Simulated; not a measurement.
# Polarisability and absorbance of two-dimensional PbI2 (model structure), part 2 of 2

A sheet has no bulk dielectric constant, so the results for PbI2 (model structure) are given per area. The cell was made here by substitution or stacking, whether or not such a phase is known.

DFT, PBE, plane-wave PAW, default files, scalar-relativistic, independent-particle optical response without local fields.

So far: Set-up; Relaxation.

### Step 3. Ground state and bands

The self-consistent density comes first; it also tells whether there is a gap, which decides the occupations and the need for a Drude term.

This step: DFT, PBE, plane-wave PAW, default files, scalar-relativistic, ground state.

The cell differs from the one that the last finished run ended in (c 30.989 → 18.730 Å).

input.yaml

```yaml
crystal:
  lattice:
    - [4.6677666308, 0.0, 0.0]
    - [-2.3338833154, 4.0424044812, 0.0]
    - [0.0, 0.0, 18.73]
  atoms:
    - { symbol: Pb, position: [0.3333333333, 0.6666666667, 0.5] }
    - { symbol: I, position: [0.0, 0.0, 0.5995449117] }
    - { symbol: I, position: [0.6666666667, 0.3333333333, 0.4004550883] }
kpoints:
  mp_grid: { grid: [7, 7, 1] }
  band_path:
    path:
      - [0.0, 0.0, 0.0]
      - [0.5, 0.0, 0.0]
      - [0.33333333, 0.33333333, 0.0]
      - [0.0, 0.0, 0.0]
    npoints: 20
scf:
  occupations: { method: fermi_dirac, width: 0.05 }
  n_extra_bands: 7
hamiltonian:
  xc: pbe
  pseudopotentials: { kind: paw }
output:
  forces: true
  stress: true
  populations: true
  write_bands: true
  write_density: true
  write_potential: true
  elf: true
  volumetric_format: npy
```

Run with:

```bash
$ dft run input.yaml --threads 4 --pin off --max-ram 8192MiB --backend cpu --events-out ev --progress --plain --runs-dir out
```

Numbers of over 12 decimals in the logs are rounded to 6 here.

What it wrote:

```text
[...]
Crystal: 3 atoms, lattice volume = 353.416 Å³
Basis set: ecut = 420 eV, 6873 PW (Γ), exchange–correlation on 64×64×256 points (8 copies of the dense FFT grid, shifted against one another)
Bands: 31, of which v1, the nominal top of the filled ones, is band 24 counted from 1 (23 counted from 0)
Symmetry: 12 space group operations
[...]
k-points: 8 of 49
[...]
SCF iter   1: F=—  HF=-26934.239264 eV  |F-HF|=—  |Δ(HF+E_count)|=         —  Δρ=5.37e-4  dr2=2.53e-3  ethr=1.77e-3  ⟨swp⟩=11.4  Hψ=1465  notcnv=0
[...]
SCF iter   7: F=-26934.240014 eV  HF=-26934.240014 eV  |F-HF|=3.93e-9  |Δ(HF+E_count)|=   1.20e-7  Δρ=9.54e-7  dr2=4.18e-9  ethr=2.08e-10  ⟨swp⟩=17.9  Hψ=2142  notcnv=0
SCF 1 converged in 7 iterations: F = -26934.240014 eV  dr2 = 4.18e-9
[...]
NSCF: frozen V_eff on 61 k-points
WARN: The output density's exchange-correlation potential varies sharply where the density is thin. Do not read a vacuum level from v_tot or v_xc, or from such a field of the output density. On a cell that repeats whose density bears no net charge and no dipole along the vacuum's axis use v_es (v_loc + v_h of the components); under efield.dipole_correction with no amplitude use v_es + v_field, which holds any externa [...]
SCF converged after 7 iterations
Free energy (F): -26934.240014 eV
[...]
Internal energy: -26934.240014 eV  (E = F + TS)
E sigma→0 (E₀):  -26934.240014 eV
Fermi energy:    -1.139453 eV
[...]
--- Forces (eV/Å), atoms counted from 1 ---
  atom   1  Pb     0.00000000     0.00000000     0.00000000
  atom   2  I     -0.00000000     0.00000000    -0.00641929
  atom   3  I     -0.00000000    -0.00000000     0.00641929
  max |Σ_I F_I| component: 4.63e-18 eV/Å
--- Stress (GPa, compression-positive) ---
       -0.001707       0.000000      -0.000000
        0.000000      -0.001707      -0.000000
       -0.000000      -0.000000      -0.010908
  P = ⅓ Tr σ = -0.0048 GPa (-0.048 kbar)
--- Band table (eV; the first three rows and the last of 8) ---
  k-point 0: bands = [... 20 lower, -3.1842, -2.9583, -2.9583, -2.8183, 0.0641, 1.0019, 1.0019, 3.2955, ... 3 higher]
  k-point 1: bands = [... 20 lower, -3.3947, -3.2447, -2.9226, -2.4983, 0.4907, 1.0285, 1.1790, 3.6249, ... 3 higher]
  k-point 2: bands = [... 20 lower, -3.7545, -3.1905, -2.9676, -2.6299, 0.7253, 1.4811, 1.6621, 3.7584, ... 3 higher]
  k-point 7: bands = [... 20 lower, -4.2517, -3.3126, -3.1312, -2.5455, 1.4379, 1.5847, 1.9557, 4.5973, ... 3 higher]
--- Löwdin populations: 3 sites ---
  site symbol       q [e]
     0     Pb     13.5637
     1      I     17.1804
     2      I     17.1804
  spilling = 0.001573 (of n_electrons = 48.000000)
```

Run time: 4 s. Hardware: 4 threads of Intel Xeon Platinum 8488C (Sapphire Rapids), shared host; peak memory 0.81 GiB; 14 s of CPU time.

Read-outs, printed or worked out from the files:

| Property | Result |
| --- | --- |
| free energy | -26934.2400 eV |
| Fermi energy | -1.139 eV |
| gap by band count | 2.529 eV |
| electrons | 48 |
| symmetry operations | 12 |
| gap on the k-mesh | 2.529 eV |
| gap on the path | 2.522 eV |
| least direct gap on the path | 2.859 eV |

There is a gap, 2.52 eV on the path, so no carriers' term is needed. The cell is left with forces up to 0.01 eV/Å after its relaxation.

Electronic bands along the path, in eV, zero at the Fermi level; v1 is the highest filled band, c1 the lowest empty one:

| point | v4 | v3 | v2 | v1 | c1 | c2 | c3 | c4 |
| --- | --- | --- | --- | --- | --- | --- | --- | --- |
| Γ | -2.04 | -1.82 | -1.82 | -1.68 | 1.20 | 2.14 | 2.14 | 4.43 |
| M | -2.86 | -2.03 | -1.90 | -1.82 | 1.99 | 2.79 | 3.02 | 4.55 |
| K | -3.28 | -2.08 | -2.08 | -1.41 | 2.68 | 2.68 | 3.17 | 5.89 |
| Γ | -2.04 | -1.82 | -1.82 | -1.68 | 1.20 | 2.14 | 2.14 | 4.43 |

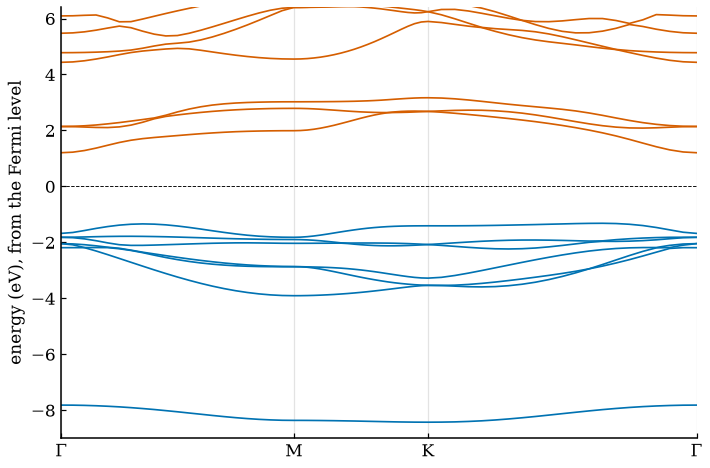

Electronic bands along the path; lines of filled and empty bands in two colours.

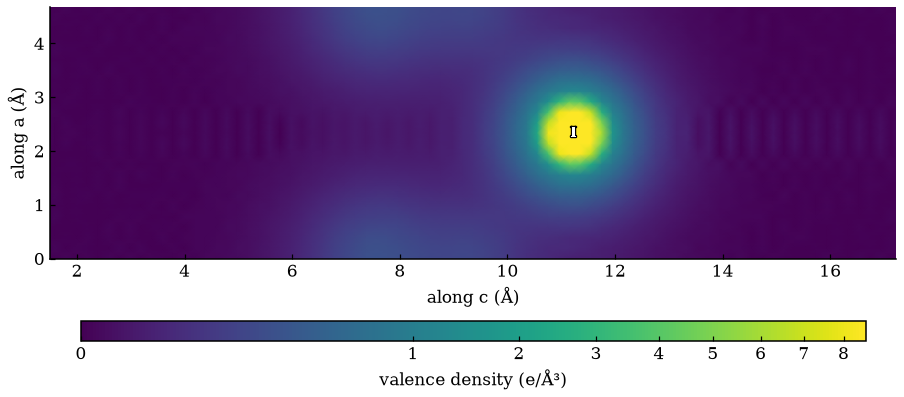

Valence density in the ca plane at fractional y = 0.000, with atoms of I within 0.2 Å of it. It is the smooth field of the valence electrons, not physical close to the nuclei. The map starts off the cell's origin, so that atoms lie inside it. The colour scale is stretched toward low values. The far vacuum is left out of the map.

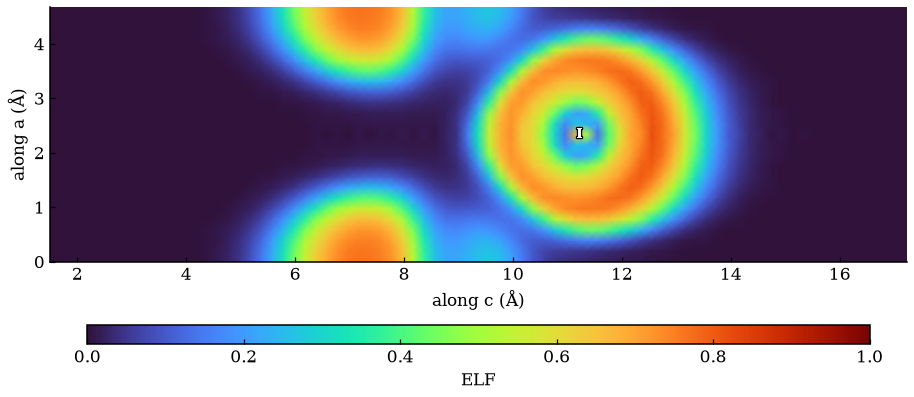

ELF in the ca plane at fractional y = 0.000, with atoms of I within 0.2 Å of it. It is the smooth field of the valence electrons, not physical close to the nuclei. The map starts off the cell's origin, so that atoms lie inside it. The far vacuum is left out of the map.

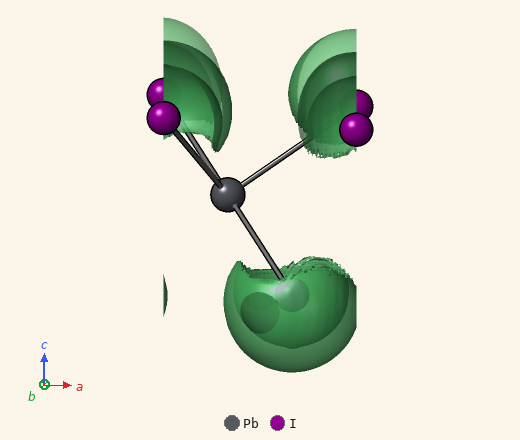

Surface of ELF = 0.74. Bonds to atoms that aren't drawn are left out.

### Step 4. Spectrum

With the density converged, the vertical transitions are summed over the zone.

This step: DFT, PBE, plane-wave PAW, default files, scalar-relativistic, independent-particle optical response without local fields.

input.yaml, the sections that differ from step 3:

```yaml
kpoints:
  mp_grid: { grid: [7, 7, 1] }
scf:
  occupations: { method: fixed }
output:
  optics:
    e_range: [0, 20]
    de: 0.05
    sigma: 0.1
    nscf_kmesh: { grid: [12, 12, 1] }
    bands: { spectra_wanted_up_to: 20 }
# crystal, hamiltonian: as in step 3
```

What it wrote:

```text
[...]
Crystal: 3 atoms, lattice volume = 353.416 Å³
Basis set: ecut = 420 eV, 6873 PW (Γ)
Bands: 29, of which v1, the nominal top of the filled ones, is band 24 counted from 1 (23 counted from 0)
Symmetry: 12 space group operations
[...]
k-points: 8 of 49
[...]
SCF iter   1: F=—  HF=-26934.238913 eV  |F-HF|=—  |Δ(HF+E_count)|=         —  Δρ=5.20e-4  dr2=3.16e-3  ethr=1.77e-3  ⟨swp⟩=5.0  Hψ=898  notcnv=0  defer=16
[...]
SCF iter   9: F=-26934.240008 eV  HF=-26934.240008 eV  |F-HF|=3.64e-12  |Δ(HF+E_count)|=  2.55e-11  Δρ=2.97e-8  dr2=3.62e-12  ethr=1.00e-12  ⟨swp⟩=13.4  Hψ=1421  notcnv=0
SCF 1 converged in 9 iterations: F = -26934.240008 eV  dr2 = 3.62e-12
[...]
output.optics: what the bands over the 128 summed would add to eps1, eps2 and the energy-loss function is held between a lower and an upper bound (7 Lanczos steps). eps1, eps2 and their loss function (loss_summed_bands) are given on every row as the summed bands alone make them. Along an axis, on a row where the two bounds hold the loss function to about 1 % of the greater of itself and 0.5 % of |1/eps|, its cell (loss_completed) is given, with the completed eps1 and eps2 that it is formed of (a cell that is left empty reads nan in the table and null in the record). The two bounds hold it so along every axis on all 401 rows up to 20.000 eV. [rest of the remark cut]
SCF converged after 9 iterations
Free energy (F): -26934.240008 eV
[...]
Internal energy: -26934.240008 eV  (E = F + TS)
E sigma→0 (E₀):  -26934.240008 eV
Fermi energy:    -2.464670 eV
[...]
--- Band table (eV; the first three rows and the last of 8) ---
  k-point 0: bands = [... 20 lower, -3.1842, -2.9583, -2.9583, -2.8183, 0.0641, 1.0019, 1.0019, 3.2952, ... 1 higher]
  k-point 1: bands = [... 20 lower, -3.3947, -3.2447, -2.9226, -2.4983, 0.4907, 1.0285, 1.1789, 3.6243, ... 1 higher]
  k-point 2: bands = [... 20 lower, -3.7545, -3.1905, -2.9676, -2.6299, 0.7253, 1.4810, 1.6620, 3.7586, ... 1 higher]
  k-point 7: bands = [... 20 lower, -4.2517, -3.3126, -3.1312, -2.5455, 1.4379, 1.5847, 1.9557, 4.5973, ... 1 higher]
```

It took 32 s on 4 threads; peak memory 1.8 GiB.

Numbers from this step:

| Quantity | Value |
| --- | --- |
| static polarisability along x | 3.267 Å |
| onset (0.5 % absorbance, or the direct gap if higher) | 2.918 eV |
| strongest absorbance peak | 3.933 eV |
| peak absorbance | 24.37 % |
| least direct gap on the mesh | 2.879 eV |
| bands summed | 128 |
| spectra valid up to | 27.16 eV |
| program's estimate of the k-sum error in Im epsilon | 0.11 % |
| electrons in the f-sum | 35.09 |

The absorbance of the free sheet, E ∥ x or y has structure finer than the step of the table below, so its rows give means over 1 eV, whole bins alone (the curve runs from 0 to 20 eV). Peaks (eV: height): 4.0: 24.3, 7.5: 16.2, 19.9: 7.84.

Absorbance of the free sheet, E ∥ x or y against photon energy; means over each step:

```csv
photon energy (eV),"absorbance of the free sheet, E ∥ x or y (%)"
2,0
3,3.52
4,19.6
5,9.78
6,1.81
7,5.22
8,11.1
9,7.28
10,7.98
11,7.38
12,4.41
13,3.12
14,3.04
15,4.08
16,2.41
17,1.73
18,1.41
19,2.57
```

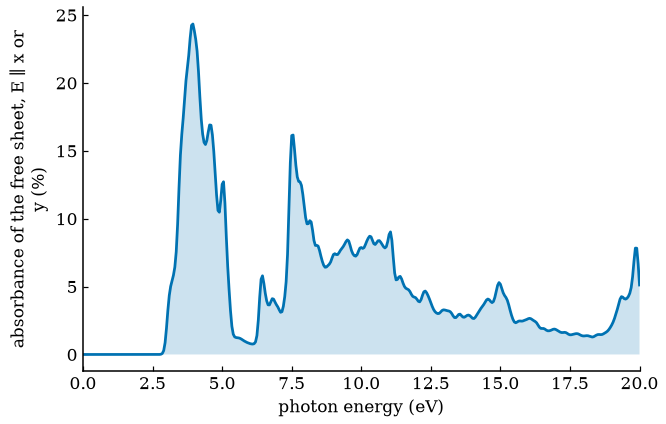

Absorbance of the free sheet, E ∥ x or y, plotted against photon energy.

The Im polarisability per area, E ∥ x or y has structure finer than the step of the table below, so its rows give means over 1 eV, whole bins alone (the curve runs from 0 to 20 eV). Peaks (eV: height): 3.9: 13.3, 7.5: 4.07.

Im polarisability per area, E ∥ x or y against photon energy; means over each step:

```csv
photon energy (eV),"Im polarisability per area, E ∥ x or y (Å)"
2,0
3,1.85
4,9.96
5,3.68
6,0.477
7,1.25
8,2.50
9,1.37
10,1.36
11,1.15
12,0.607
13,0.390
14,0.351
15,0.448
16,0.243
17,0.163
18,0.125
19,0.218
```

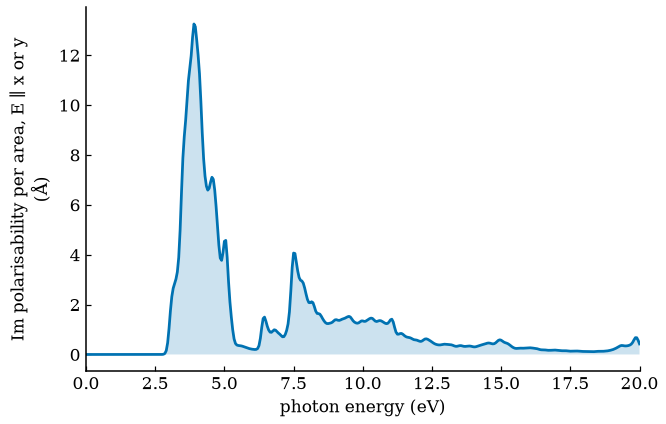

Im polarisability per area, E ∥ x or y against photon energy.

Table of Re polarisability per area, E ∥ x or y by photon energy:

```csv
photon energy (eV),"Re polarisability per area, E ∥ x or y (Å)"
0,3.27
2,4.19
4,0.113
6,-0.664
8,-1.05
10,-0.592
12,-0.878
14,-0.476
16,-0.470
18,-0.282
20,-0.571
```

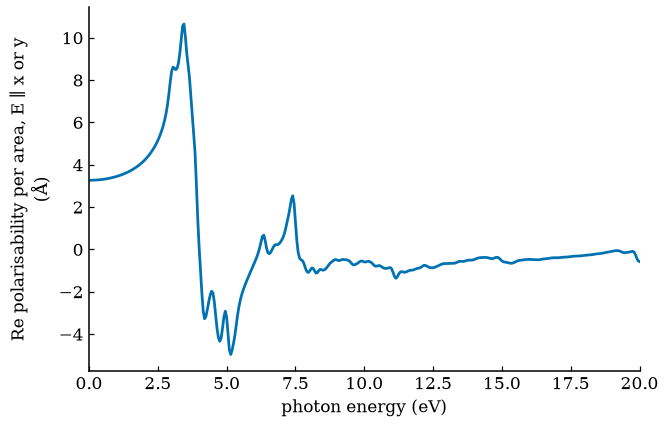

Re polarisability per area, E ∥ x or y against photon energy.

### Step 5. Static response with local fields

Perturbation theory gives the static response with local fields and the functional's kernel, and it needs no empty bands.

This step: DFT, PBE, plane-wave PAW, default files, scalar-relativistic, static field response by perturbation theory with local fields.

input.yaml, the sections that differ from step 4:

```yaml
crystal:
  lattice:
    - [4.6677666308, 0.0, 0.0]
    - [-2.3338833154, 4.0424044812, 0.0]
    - [0.0, 0.0, 18.73]
  atoms:
    - { symbol: Pb, position: [0.3333333333, 0.6666666667, 0.5] }
    - { symbol: I, position: [0.0, 0.0, 0.5995449117] }
    - { symbol: I, position: [0.6666666667, 0.3333333333, 0.4004550883] }
  periodic: [true, true, false]
dielectric: {}
# kpoints, scf, hamiltonian: as in step 4
# output: removed
```

What it wrote:

```text
[...]
Warning: crystal.symmetry: narrowed to the stabiliser of the run's FFT grids — unitary ops 12 → 6. A dielectric: run reduces its k-points by its symmetry operations and, unless it solves one direction alone, fills in the field directions that it does not solve by them, which is exact only for operations that map its FFT grids onto themselves: under any other, a row that it fills in would bear another direction's share of the grids' error, or an atom's Born charges a like atom's. Excluded: 6 operations. The run can therefore solve more perturbations, solve them on more k-points, or both, and cost more. [rest of the remark cut]
[...]
Crystal: 3 atoms, lattice volume = 589.805 Å³
Basis set: ecut = 420 eV, 11535 PW (Γ), exchange–correlation on 64×64×432 points (8 copies of the dense FFT grid, shifted against one another)
Bands: 29, of which v1, the nominal top of the filled ones, is band 24 counted from 1 (23 counted from 0)
Symmetry: 12 space group operations
k-points: 16 of 49 (irreducible under 2 space group operations, time reversal used)
[...]
SCF iter   1: F=—  HF=-26934.242082 eV  |F-HF|=—  |Δ(HF+E_count)|=         —  Δρ=4.42e-4  dr2=4.55e-3  ethr=1.77e-3  ⟨swp⟩=6.2  Hψ=2142  notcnv=0  defer=37
[...]
SCF iter   9: F=-26934.240007 eV  HF=-26934.240007 eV  |F-HF|=2.87e-10  |Δ(HF+E_count)|=   1.61e-9  Δρ=9.34e-8  dr2=2.85e-11  ethr=1.00e-12  ⟨swp⟩=20.7  Hψ=3273  notcnv=0
SCF 1 converged in 9 iterations: F = -26934.240007 eV  dr2 = 2.85e-11
[...]
DFPT response loops at Γ: preconditioner auto → none (the input reference at scf.mixing.eps_inf says where Resta's filter doesn't serve); β = 0.50; Broyden in place of MSR1
── the response to a field inside a basis, on 8×8×1 k-points: an SCF that follows is theirs, and a resumed run solves both again ──
Bands: 25, of which v1, the nominal top of the filled ones, is band 24 counted from 1 (23 counted from 0)
k-points: 20 of 64 (irreducible under 2 space group operations, time reversal used)
[...]
Eigensolver: Dense (20 Hₖ)
SCF iter   1: F=—  HF=-26934.228584 eV  |F-HF|=—  |Δ(HF+E_count)|=         —  Δρ=2.73e-5  dr2=1.42e-6  ethr=1.00e-1
[...]
SCF iter   4: F=-26934.228588 eV  HF=-26934.228588 eV  |F-HF|=2.36e-9  |Δ(HF+E_count)|=   1.96e-8  Δρ=5.67e-7  dr2=2.36e-9  ethr=2.36e-10
SCF 1 converged in 4 iterations: F = -26934.228588 eV  dr2 = 2.36e-9
[...]
SCF converged after 9 iterations
Free energy (F): -26934.240007 eV
[...]
Internal energy: -26934.240007 eV  (E = F + TS)
E sigma→0 (E₀):  -26934.240007 eV
Fermi energy:    -6.471857 eV
[...]
--- Band table (eV; the first three rows and the last of 16) ---
  k-point 0: bands = [... 20 lower, -7.1914, -6.9655, -6.9655, -6.8255, -3.9431, -3.0053, -3.0053, -0.6862, ... 1 higher]
  k-point 1: bands = [... 20 lower, -7.4019, -7.2519, -6.9298, -6.5055, -3.5165, -2.9787, -2.8282, -0.3707, ... 1 higher]
  k-point 2: bands = [... 20 lower, -7.7617, -7.1977, -6.9748, -6.6371, -3.2819, -2.5261, -2.3451, -0.2523, ... 1 higher]
  k-point 15: bands = [... 20 lower, -7.8913, -7.2958, -7.0682, -6.6025, -2.8844, -2.5231, -2.2043, -0.1326, ... 1 higher]
--- Dielectric response (ions clamped): 3 representative field directions + reference, inside a basis on a mesh of 64 k-points (Σ response iterations 18) ---
  ε∞ (high-frequency dielectric tensor):
        2.168573     0.000000     0.000000
        0.000000     2.168573     0.000000
        0.000000     0.000000     1.178515
  α∞ (the layer's polarisability for a field applied outside it; Å, Gaussian; ε∞ is over the cell's 31.258 Å):
        2.906737     0.000000     0.000000
        0.000000     2.906737     0.000000
        0.000000     0.000000     0.444043
  Born effective charges Z* (e; rows j = field, columns β = displacement):
    site 0:
         4.00667    0.00000    0.00000
         0.00000    4.00667    0.00000
         0.00000   -0.00000    0.39435
    site 1:
        -2.00334   -0.00000   -0.00000
        -0.00000   -2.00334   -0.00000
        -0.00000    0.00000   -0.19717
    site 2:
        -2.00334    0.00000   -0.00000
        -0.00000   -2.00334   -0.00000
        -0.00000    0.00000   -0.19717
  Z* charge neutrality: 2.081e-3 e pre-enforcement
  solved inside a basis spanned on kpoints, on 8×8×1 k-points, its susceptibility summed on 12×12×1: ε∞ is read to err by 4.7e-3, Z* by 1.9e-2 e (field_mesh: kpoints solves on kpoints); Z* is corrected for what the basis lacks
```

Run time: 51 s. Hardware: 4 threads; peak memory 2.1 GiB; 3.1 min of CPU time.

This step gave:

```
static polarisability along x : 2.907 Å
```

Polarisability per area with local fields (Å):

```
2.91 0.00 0.00
0.00 2.91 0.00
0.00 0.00 0.44
```

Diagonal elements. Born, by row:

| atom | Z*xx (e) | Z*yy (e) | Z*zz (e) |
| --- | --- | --- | --- |
| Pb1 | 4.007 | 4.007 | 0.394 |
| I2 | -2.003 | -2.003 | -0.197 |
| I3 | -2.003 | -2.003 | -0.197 |

The principal values of the polarisability per area with local fields are 0.44, 2.91 and 2.91 Å.

### Step 6. Results

```yaml
gap_on_the_path: 2.52 eV
least_direct_gap_on_the_path: 2.86 eV
static_polarisability_along_x: 3.27 Å
onset_0p5_absorbance_or_the_direct_gap_if_higher: 2.92 eV
strongest_absorbance_peak: 3.93 eV
peak_absorbance: 24.4 %
static_polarisability_along_x_static_response_with_local_fields: 2.91 Å
```

In words: At this level (PBE, independent particles) the PbI2 sheet has a static in-plane polarisability of 3.27 Å (2.91 Å with local fields) and absorbs 0.0 % of green light at normal incidence. The gap is indirect (2.52 eV), so absorption without phonons can begin only at the direct gap of 2.86 eV. In the base run the highest peak of the absorbance is 24.4 % of normally incident light, at 3.93 eV (E ∥ x, up to 20 eV). With local fields and the functional's kernel the static response is 2.91 against 3.27 for independent particles (-11 %). In the base spectrum excitons and phonon-assisted transitions are missing, and so are local fields; PBE gaps are as a rule too small, which pulls the onset down and the polarisability up, while the missing spin-orbit coupling works the other way with such heavy atoms. In the base run ε includes the program's bounded estimate of what the bands above those summed add. Spin-orbit coupling is left out although heavy atoms are present. In the base run the cell is 18.7 Å high, and the in-plane polarisability is (ε − 1) times that height over 4π; a run in another cell uses its own height.

[Logs are printed without paths, hosts, clocks, repeated set-up lines and the standing remarks that a program may print on its own settings, such as how far it seeks lower states.]

[Hosts, paths, dates, database ids (printed as entryN), source tags and the programs' standing remarks are cut or masked in the printed files.]
